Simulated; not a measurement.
# TiC: response to strain

TiC is deformed so: zz strain of +3 %. What stress and forces result, by LAPW, PAW and all-electron datasets made for the crystal?

Program: an electronic-structure code. Level of theory: DFT PBE, scalar-relativistic. These are calculated values, not measurements.

### 1 The structure to begin with

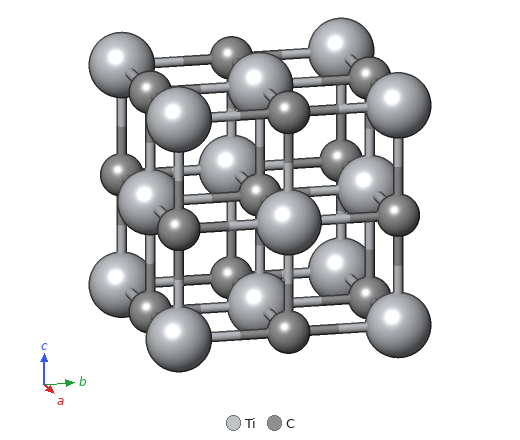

The starting structure, seen slightly off an axis (titanium light grey, carbon grey). Atoms on the faces are drawn again on the opposite ones. The cell drawn here is the conventional one.

Coordinates:

```xyz
2
Lattice="0.0000 2.1640 2.1640 2.1640 0.0000 2.1640 2.1640 2.1640 0.0000" Properties=species:S:1:pos:R:3 pbc="T T T"
Ti    0.0000    0.0000    0.0000
C     2.1640    2.1640    2.1640
```

Atoms are numbered in the order of the input: Ti1, C2.

### 2 After the deformation

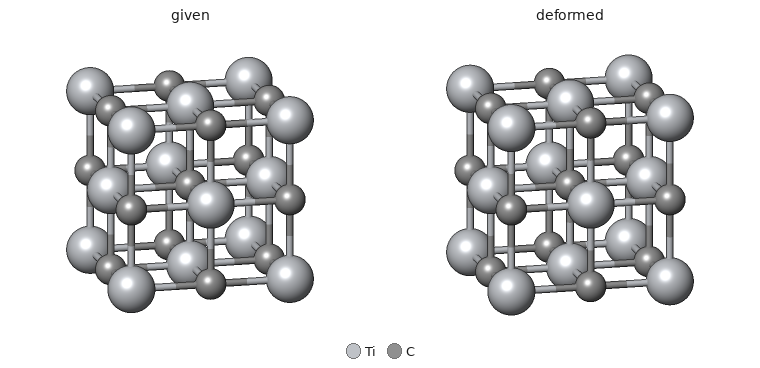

Given and deformed, at one scale.

Space group Fm-3m before, I4/mmm after.

### 3 All-electron LAPW

File input.yaml:

```yaml
crystal:
  lattice:
    - [0.0, 2.164, 2.22892]
    - [2.164, 0.0, 2.22892]
    - [2.164, 2.164, 0.0]
  atoms:
    - { symbol: Ti, position: [0.0, 0.0, 0.0] }
    - { symbol: C, position: [0.5, 0.5, 0.5] }
kpoints:
  mp_grid: { grid: [16, 16, 16] }
  band_path:
    path:
      - [0.0, 0.0, 0.0]
      - [0.0, 0.5, 0.5]
      - [0.25, 0.75, 0.5]
      - [0.0, 0.5, 0.0]
      - [0.0, 0.0, 0.0]
      - [0.5, 0.5, 0.0]
      - [0.3678244886, 0.6321755114, 0.0]
      - [-0.3678244886, 0.3678244886, 0.0]
      - [0.0, 0.0, 0.0]
    npoints: 5
scf:
  occupations: { method: fermi_dirac, width: 0.03 }
hamiltonian:
  xc: pbe
  pseudopotentials: { kind: all_electron, lapw: { basis_error: 0.001 } }
output:
  forces: true
  stress: true
  eigenvalues: true
```

Run with:

```console
$ dft run input.yaml --threads 1 --pin off --max-ram 3072MiB --backend cpu --events-out ev --progress --plain --runs-dir out
```

The log of the run, shortened:

```text
LAPW: plane waves up to 9.058 Å⁻¹, error target 1.0e-3 eV per atom; small_component_spin mean_spin; C in spheres of 0.940 Å, 6 of its electrons in bands, Dirac shells []; Ti in spheres of 1.224 Å, 18 of its electrons in bands, Dirac shells []
[...]
Pseudopotentials: kind: all_electron
Pseudopotential: Ti, LAPW, valence charge 18, Koelling and Harmon's equation, gaussian nucleus
Pseudopotential: C, LAPW, valence charge 6, Koelling and Harmon's equation, gaussian nucleus
Functional definition: PBE
[...]
Crystal: 2 atoms, lattice volume = 20.876 Å³
Basis set: ecut = 312.62040602220924 eV, 267 PW (Γ), exchange–correlation at level 2
Bands: 16, of which v1, the nominal top of the filled ones, is band 12 counted from 1 (11 counted from 0)
Symmetry: 16 space group operations
Space group: I4/mmm (ITA 139), of the structure as read, at distance tolerance 2.8e-5 Å
k-points: 349 of 4096
[...]
SCF iter   1: F=—  HF=-24274.153284 eV  |F-HF|=—  |Δ(HF+E_count)|=         —  Δρ=1.57e-1  dr2=6.52e0  ethr=2.72e-2  ⟨swp⟩=2.0  Hψ=34698  notcnv=0
[...]
the basis was enlarged: its passes take 158.2 KiB over the memory plan, 1 of 1 planned eigensolver slots
[...]
SCF iter   9: F=-24271.836149 eV  HF=-24271.836149 eV  |F-HF|=1.49e-10  |Δ(HF+E_count)|=   5.54e-8  Δρ=3.39e-7  dr2=1.96e-11  ethr=3.05e-10  ⟨swp⟩=2.0  Hψ=15897  notcnv=0
[...]
NSCF: frozen V_eff on 41 k-points
SCF converged after 9 iterations
Free energy (F): -24271.836149 eV
[...]
E sigma→0 (E₀):  -24271.835655 eV
Entropy (-TS):   -0.000988 eV (-0.494 meV/atom)
Fermi energy:    14.647825 eV
[...]
--- Forces (eV/Å), atoms counted from 1 ---
  atom   1  Ti     0.00000000     0.00000000     0.00000000
  atom   2  C      0.00000000     0.00000000    -0.00000000
[...]
--- Stress (GPa, compression-positive) ---
       -2.690241       0.000000       0.000000
        0.000000      -2.690241       0.000000
        0.000000       0.000000     -12.186190
  P = ⅓ Tr σ = -5.8556 GPa (-58.556 kbar)
--- Band table (eV; the first three rows and the last of 349) ---
  k-point 0: bands = ["-423.6428", "-423.6157", "-423.6157", "-250.0567", "-41.9644", "-18.0418", "-17.9979", "-17.9979", "2.3885", "15.2112", "15.4235", "15.4235", "16.2014", "16.2391", "16.3350", "16.3350"]
[...]
```

Wall time 38 s (1 thread of Intel Xeon Platinum 8375C at 2.90GHz (Ice Lake), shared host); peak memory 0.68 GiB.

This run gives: pressure -5.86 GPa; no gap.

### 4 PAW with frozen cores

File input.yaml:

```yaml
crystal:
  lattice:
    - [0.0, 2.164, 2.22892]
    - [2.164, 0.0, 2.22892]
    - [2.164, 2.164, 0.0]
  atoms:
    - { symbol: Ti, position: [0.0, 0.0, 0.0] }
    - { symbol: C, position: [0.5, 0.5, 0.5] }
kpoints:
  mp_grid: { grid: [16, 16, 16] }
scf:
  occupations: { method: fermi_dirac, width: 0.03 }
hamiltonian:
  xc: pbe
  pseudopotentials: { kind: paw }
output:
  forces: true
  stress: true
  eigenvalues: true
  efg: { contact_densities: true }
  write_density: true
  write_potential: true
  elf: true
  volumetric_format: npy
```

Run with:

```console
$ dft run input.yaml --threads 1 --pin off --max-ram 3072MiB --backend cpu --events-out ev --progress --plain --runs-dir out
```

The log of the run, shortened:

```text
[...]
Pseudopotentials: kind: paw
Pseudopotential: Ti, paw, valence charge 12, recommended cutoff 420 eV (normal)
Pseudopotential: C, paw, valence charge 4, recommended cutoff 420 eV (normal)
[... 1 set-up line as earlier in the session ...]
[...]
Crystal: 2 atoms, lattice volume = 20.876 Å³
Basis set: ecut = 420 eV, 411 PW (Γ), exchange–correlation on 48×48×48 points (8 copies of the dense FFT grid, shifted against one another)
Bands: 12, of which v1, the nominal top of the filled ones, is band 8 counted from 1 (7 counted from 0)
[... 2 set-up lines as earlier in the session ...]
k-points: 349 of 4096
[...]
SCF iter   1: F=—  HF=-2752.249420 eV  |F-HF|=—  |Δ(HF+E_count)|=         —  Δρ=3.63e-3  dr2=1.79e-3  ethr=1.77e-3  ⟨swp⟩=4.2  Hψ=20021  notcnv=0
[...]
Fermi energy:    14.219873 eV
[...]
--- Forces (eV/Å), atoms counted from 1 ---
  atom   1  Ti    -0.00000000     0.00000000     0.00000000
  atom   2  C      0.00000000     0.00000000    -0.00000000
[...]
--- Stress (GPa, compression-positive) ---
       -2.667554       0.000000       0.000000
        0.000000      -2.667554       0.000000
        0.000000       0.000000     -12.149922
  P = ⅓ Tr σ = -5.8283 GPa (-58.283 kbar)
--- PAW observables at the nuclei: V_zz in 10²¹ V/m², potentials from the cell's mean, atoms counted from 1 ---
  atom   1  Ti V_zz =    +2.454137   η = 0.0000   by run symmetry: allowed
            electrostatic potential = -2532.401944 V   contact ρ = 56786.132955 e/Å³
  atom   2  C  V_zz =    +0.359450   η = 0.0000   by run symmetry: allowed
            electrostatic potential = -421.682459 V   contact ρ = 869.907569 e/Å³
--- Band table (eV; the first three rows and the last of 349) ---
  k-point 0: bands = ["-42.3903", "-18.4662", "-18.4223", "-18.4223", "1.9586", "14.7836", "14.9960", "14.9960", "15.7749", "15.8108", "15.9064", "15.9064"]
[...]
```

Wall time 6.8 s (1 thread of Intel Xeon Platinum 8375C at 2.90GHz (Ice Lake), shared host); peak memory 0.44 GiB.

In short: pressure -5.83 GPa; no gap; Vzz Ti1 2.45 (η = 0.00), C2 0.36 (η = 0.00) (10²¹ V/m²).

The fields are shown in the conventional cell of this run's space group, carried over from its grid by interpolation.

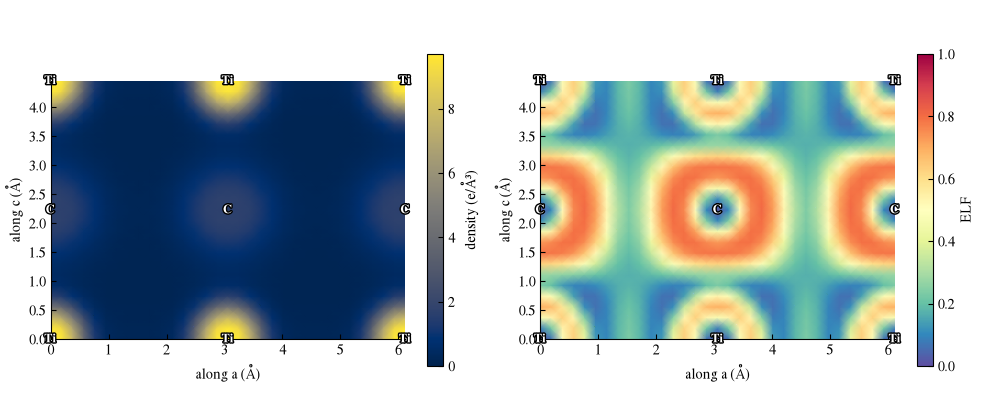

Density (left) and ELF (right) in a lattice plane of the grid's cell (edges 3.06 and 4.46 Å, at 0.000 of the third edge), which holds Ti and C. Only atoms in the plane are labelled. Both are smooth fields of the valence electrons: close to the nuclei they are not physical.

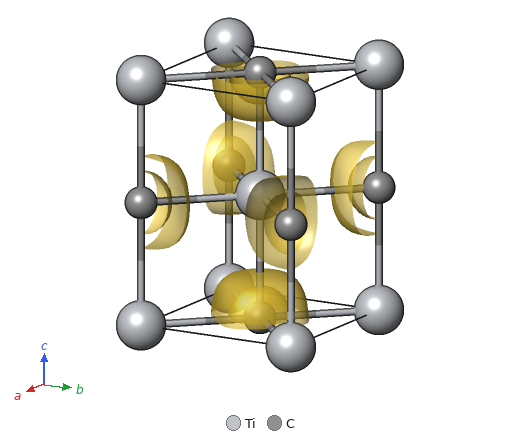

Surface of ELF = 0.74, drawn in one cell.

Maxima of ELF outside the ion cores: 0.80 in the shell around C, 0.8 Å from C.

### 5 All-electron PAW on datasets made for the crystal

Changes to input.yaml since step 4:

```diff
@@ -14,3 +14,3 @@
   xc: pbe
-  pseudopotentials: { kind: paw }
+  pseudopotentials: { kind: all_electron, datasets: crystal }
 output:
@@ -20,5 +20 @@
   efg: { contact_densities: true }
-  write_density: true
-  write_potential: true
-  elf: true
-  volumetric_format: npy
```

Run with:

```console
$ dft run input.yaml --threads 1 --pin off --max-ram 3072MiB --backend cpu --events-out ev --progress --plain --runs-dir out
```

The log of the run, shortened:

```text
[...]
[... 1 set-up line as earlier in the session ...]
Pseudopotential: Ti, paw, valence charge 12, recommended cutoff 340 eV (normal), Koelling and Harmon's equation, gaussian nucleus
Pseudopotential: C, paw, valence charge 4, recommended cutoff 340 eV (normal), Koelling and Harmon's equation, gaussian nucleus
[... 1 set-up line as earlier in the session ...]
[...]
Crystal: 2 atoms, lattice volume = 20.876 Å³
Basis set: ecut = 340 eV, 299 PW (Γ), exchange–correlation on 40×40×40 points (8 copies of the dense FFT grid, shifted against one another)
Bands: 12, of which v1, the nominal top of the filled ones, is band 8 counted from 1 (7 counted from 0)
[... 2 set-up lines as earlier in the session ...]
k-points: 349 of 4096
[...]
--- Forces (eV/Å), atoms counted from 1 ---
  atom   1  Ti    -0.00000000     0.00000000    -0.00000000
  atom   2  C      0.00000000     0.00000000     0.00000000
[...]
--- Stress (GPa, compression-positive) ---
       -2.690687       0.000000       0.000000
        0.000000      -2.690687       0.000000
        0.000000       0.000000     -12.184263
  P = ⅓ Tr σ = -5.8552 GPa (-58.552 kbar)
--- PAW observables at the nuclei: V_zz in 10²¹ V/m², potentials from the cell's mean, atoms counted from 1 ---
  atom   1  Ti V_zz =    +2.411495   η = 0.0000   by run symmetry: allowed
            electrostatic potential = -2532.237981 V   contact ρ = 56833.594784 e/Å³
  atom   2  C  V_zz =    +0.356486   η = 0.0000   by run symmetry: allowed
            electrostatic potential = -421.704003 V   contact ρ = 870.056871 e/Å³
--- Band table (eV; the first three rows and the last of 349) ---
  k-point 0: bands = ["-41.9642", "-18.0414", "-17.9978", "-17.9978", "2.3885", "15.2112", "15.4236", "15.4236", "16.2015", "16.2390"]
[...]
```

Wall time 27 s (1 thread of Intel Xeon Platinum 8375C at 2.90GHz (Ice Lake), shared host); peak memory 0.7 GiB.

Read from it: pressure -5.86 GPa; no gap; Vzz Ti1 2.41 (η = 0.00), C2 0.36 (η = 0.00) (10²¹ V/m²).

### 6 Side by side

Stress (GPa, compression positive):

| method | xx | yy | zz | yz | xz | xy |
| --- | --- | --- | --- | --- | --- | --- |
| LAPW | -2.69 | -2.69 | -12.19 | 0.00 | 0.00 | 0.00 |
| PAW | -2.67 | -2.67 | -12.15 | 0.00 | 0.00 | 0.00 |
| crystal datasets | -2.69 | -2.69 | -12.18 | 0.00 | 0.00 | 0.00 |

```
          method  pressure (GPa)  Vzz Ti1 (10²¹ V/m²)  Vzz C2 (10²¹ V/m²)  SCF cycles, all passes
            LAPW           -5.86                    –                   –                       9
             PAW           -5.83                 2.45                0.36                       6
crystal datasets           -5.86                 2.41                0.36                       9
```

### 7 What came out

| quantity | value |
| --- | --- |
| pressure | LAPW -5.86, PAW -5.83, crystal datasets -5.86 GPa |
| largest shear or deviatoric stress (LAPW) | 6.33 GPa |

The largest part of the stress beyond the pressure is 6.33 GPa in size, in the zz component; the atoms are carried along and not relaxed. No run of the undeformed cell stands beside it, so the pressure holds what the given cell had before the change. PAW: stress within 0.04 GPa of LAPW. Crystal datasets: stress within 0.01 GPa of LAPW.
